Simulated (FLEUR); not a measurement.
## Energy of Ag along an even scaling of the cell

System: Ag (Fm-3m, 1 atom in the cell).
Method: Kohn-Sham DFT of a periodic cell, WC, all-electron, no spin polarisation (FLEUR MaX-R8.1 (later development tree)).

The 5 runs differ only in the geometry, by an even scaling of the cell at fixed fractional positions. The structure derives from an entry of the Crystallography Open Database.

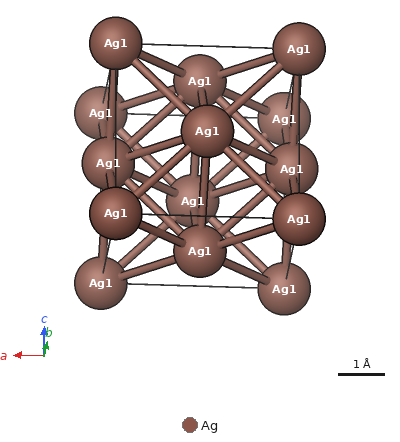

Figure 1. The structure of run 3 (ball-and-stick view of the cell 4 times as large as that of the calculation, set on its symmetry axes, seen at an oblique angle; atoms are numbered from 1 in the order of the input).

**Input of run 3**
```
<?xml version="1.0" encoding="UTF-8" standalone="no"?>
<fleurInput fleurInputVersion="0.39">
   <comment>
      Ag                                                                                                  
   </comment>
   <calculationSetup>
      <cutoffs Kmax="3.8" Gmax="11.8" GmaxXC="11.8" numbands="0"/>
      <scfLoop itmax="60" minDistance="0.00001" maxIterBroyd="15" imix="Anderson" alpha="0.05" precondParam="0.0" spinf="2.0" sdNocoIR="T"/>
      <coreElectrons ctail="T" frcor="F" kcrel="0" coretail_lmax="0"/>
      <xcFunctional name="wc" relativisticCorrections="F"/>
      <magnetism jspins="1"/>
      <soc l_soc="F" theta="0.0" phi="0.0" spav="F"/>
      <expertModes spex="0" secvar="F"/>
      <geometryOptimization l_f="F" forcealpha="1.0" forcemix="BFGS" epsdisp="0.00001" epsforce="0.00001"/>
      <ldaU l_linMix="F" mixParam="0.05" spinf="1.0"/>
   </calculationSetup>
   <cell>
      <bzIntegration valenceElectrons="19.0" mode="hist" fermiSmearingEnergy="0.00183747">
         <kPointListSelection listName="default-1"/>
         <!-- k-points included here -->
         <xi:include xmlns:xi="http://www.w3.org/2001/XInclude" href="kpts.xml"> </xi:include>
      </bzIntegration>
      <!-- symmetry operations included here -->
      <xi:include xmlns:xi="http://www.w3.org/2001/XInclude" href="sym.xml"> </xi:include>
      <bulkLattice scale="1.0000000000">
         <bravaisMatrix>
            <row-1>    0.0000000000000000     3.8602380410266495     3.8602380410266495</row-1>
            <row-2>    3.8602380410266495     0.0000000000000000     3.8602380410266495</row-2>
            <row-3>    3.8602380410266495     3.8602380410266495     0.0000000000000000</row-3>
         </bravaisMatrix>
      </bulkLattice>
   </cell>
   <atomSpecies>
      <species name="Silver (Ag)" element="Ag" atomicNumber="47">
         <mtSphere radius="2.48" gridPoints="837" logIncrement="0.015"/>
         <atomicCutoffs lmax="10" lnonsphr="8"/>
         <electronConfig flipSpins="F">
            <coreConfig>(1s1/2) (2s1/2) (2p1/2) (2p3/2) (3s1/2) (3p1/2) (3p3/2) (3d3/2) (3d5/2)</coreConfig>
            <valenceConfig>(4s1/2) (4p1/2) (4p3/2) (5s1/2) (4d3/2) (4d5/2)</valenceConfig>
            <stateOccupation state="(5s1/2)" spinUp="0.500000" spinDown="0.500000"/>
         </electronConfig>
         <energyParameters s="5" p="5" d="4" f="4"/>
         <lo type="SCLO" l="0" n="4" eDeriv="0"/>
         <lo type="SCLO" l="1" n="4" eDeriv="0"/>
         <lo type="SCLO" l="1" n="4" eDeriv="1"/>
         <lo type="SCLO" l="2" n="4" eDeriv="2"/>
         <lo type="SCLO" l="3" n="4" eDeriv="2"/>
      </species>
   </atomSpecies>
   <atomGroups>
      <atomGroup species="Silver (Ag)">
         <relPos label="                   1">.0000000000 .0000000000 .0000000000</relPos>
         <force calculate="T" relaxXYZ="TTT"/>
      </atomGroup>
   </atomGroups>
   <output dos="F" band="F" slice="F">
      <checks vchk="F" cdinf="F"/>
      <bandDOS minEnergy="-.5*Htr" maxEnergy="0.5*Htr" sigma="0.015" storeEVData="T"/>
      <vacuumDOS vacdos="F" integ="F" star="F" nstars="0" locx1="0.0" locy1="0.0" locx2="0.0" locy2="0.0" nstm="0" tworkf="0.0"/>
      <unfoldingBand unfoldBand="F" supercellX="1" supercellY="1" supercellZ="1"/>
      <plotting iplot="0" polar="F">
         <plot TwoD="T" vec1="  1.0  0.0  0.0" vec2="  0.0  1.0  0.0" vec3="  0.0  0.0  1.0" zero="  0.0  0.0  0.0" file="plot"/>
      </plotting>
      <chargeDensitySlicing numkpt="0" minEigenval="0.0" maxEigenval="0.0" nnne="0" pallst="F"/>
      <specialOutput eonly="F"/>
      <moessbauerParams electricFieldGradient="T" isomerShift="T" coreHyperfine="T" valenceHyperfine="T"/>
      <magneticCircularDichroism mcd="F" energyLo="-10.0" energyUp="0.0"/>
   </output>
  <!-- We include the file relax.xml here to enable relaxations (see documentation) -->
  <xi:include xmlns:xi="http://www.w3.org/2001/XInclude" href="relax.xml"> <xi:fallback/> </xi:include>
</fleurInput>
```

Command:
```bash
inpgen -f crystal.txt -profile fastHighL; fleur_MPI
```

Run 4 has the same physical settings and fractional positions; its lattice vectors (Å) are:
```
   0.000000    2.069631    2.069631
   2.069631    0.000000    2.069631
   2.069631    2.069631    0.000000
```

**Results, with one run withheld**

```tsv
run	volume per atom (Å³)	free energy per atom, from the lowest run given (meV)
1	16.025	8.10
2	16.366	0.00
3	17.048	0.26
4	17.730	?
5	18.071	33.51
```

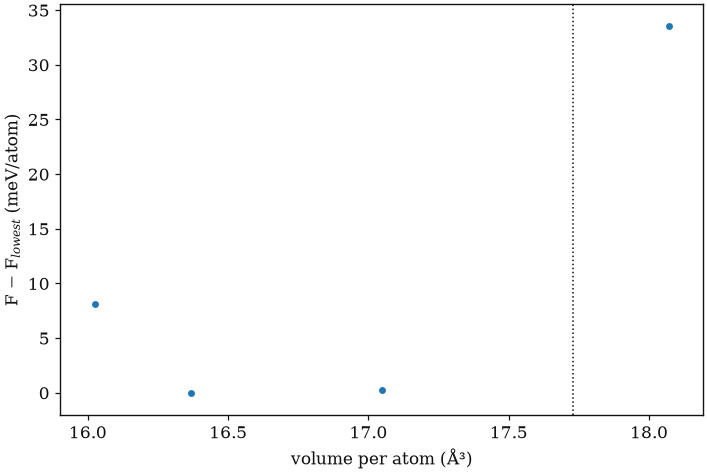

Figure 2. Free energy per atom of the runs given; the dotted line marks run 4.

What should run 4 give?

A quadratic polynomial in V^(−2/3) (the Birch–Murnaghan form), fitted to the 4 runs given, misses them by at most 0.06 meV per atom. With x = V^(−2/3) − 0.15216 Å⁻², it reads F = −1.8784 − 1070.5 x + 5.7976e+05 x² (meV per atom). At run 4 it gives 18.58 meV per atom, and the run itself gives 18.80. The fit has its minimum at 16.696 Å³ per atom, where V d²F/dV² gives 116 GPa: the bulk modulus at this level, since symmetry fixes the shape and the positions.

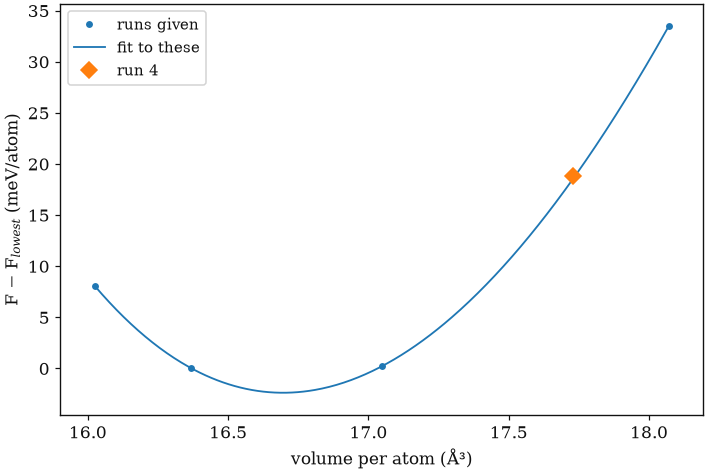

Figure 3. The fit and the withheld run.

**Output (run 4)**
```
Welcome to FLEUR        (www.flapw.de)
      MaX-Release 8.1          (www.max-centre.eu)

 ========== k-point set info ==========
 Selected k-point list: default-1
 k-point list type: mesh
 11 x 11 x 11
 Number of k points: 56

 ------------Calculation Setup---------------------------
 Number of MPI-tasks      :            1
 Number of PE/node        :            1
 Number of OMP-threads    :            1
 Most efficient MPI parallelization for:
           1           2           4           7           8          14          28          56
 Additional eigenvalue parallelization possible
 Number of basis functions:          152
 Approximate size of matrices (H+S) per k-point:         0.000 GB
 --------------------------------------------------------

 Iteration:     1   Distance:      11.34230204 me/bohr^3

 Iteration:     2   Distance:       9.62968528 me/bohr^3

 Iteration:     3   Distance:       3.70036568 me/bohr^3

 Iteration:     4   Distance:       2.21022693 me/bohr^3

 Iteration:     5   Distance:       1.51102717 me/bohr^3

 Iteration:     6   Distance:       0.23949040 me/bohr^3

 Iteration:     7   Distance:       0.12761456 me/bohr^3

 Iteration:     8   Distance:       0.00309340 me/bohr^3

 Iteration:     9   Distance:       0.00864847 me/bohr^3

 Iteration:    10   Distance:       0.00070843 me/bohr^3

 Iteration:    11   Distance:       0.00010156 me/bohr^3

 Iteration:    12   Distance:       0.00001768 me/bohr^3

 Iteration:    13   Distance:       0.00000033 me/bohr^3

 ********************************************************************
 Run finished successfully
 Stop message:
   all done
 ********************************************************************
```

Cost: 5 timed runs behind this (WC equation of state) needed 11 to 13 s of wall time each (median 12 s), on one thread of Intel Xeon Platinum 8259CL (Skylake/Cascade Lake). The hosts were shared, so the times are rough.
